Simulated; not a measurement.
# A sum rule for GaN

GaN in the hexagonal space group P6₃mc, with a = 3.180 Å and c = 5.166 Å. The run used PBE, from independent transitions between the bands, on a mesh of 12 × 12 × 6 k-points, with Gaussian lines of 0.25 eV full width. The field points along the optic axis.

By the Kramers–Kronig relation, ε₂ at all energies fixes ε₁ at zero, which with the ions held still is ε∞.

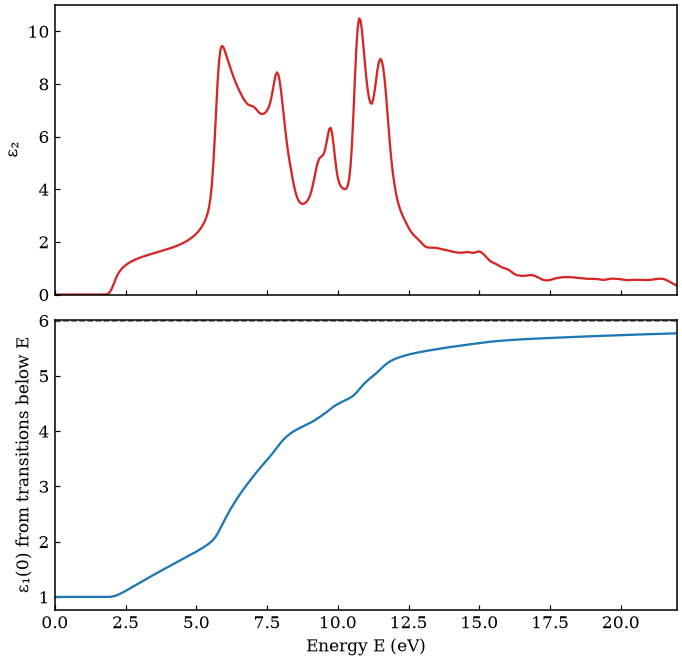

The lower curve adds up the transitions by ε₁(0) = 1 + (2/π) ∫ ε₂(E)/E dE, from zero to the energy on the axis. The dashed line marks where the run's own curve of ε₁ starts, 6.00. Half of what exceeds 1 is reached at 7.5 eV; transitions above 10 eV add 1.51. The integral ends at 5.77, so a small part comes from transitions beyond the plot. Weighted with E instead of 1/E, the same integral counts electrons: up to 22 eV it comes to 5.9 electrons for each GaN.

Without local fields ε∞ as a rule comes out larger than with them. The attraction between electron and hole is left out; it would move strength to lower energies. PBE as a rule gives too small a gap, and with it too large a dielectric constant.

Unless a measurement is named, the values are calculated.

Measured cost: 42 s on 4 threads of Intel Xeon at 2.80GHz (Skylake/Cascade Lake), shared host (SCF and optical response, PBE, GaN, 4 atoms, k-mesh 8×8×5, cutoff 420 eV, dense mesh 12×12×6).
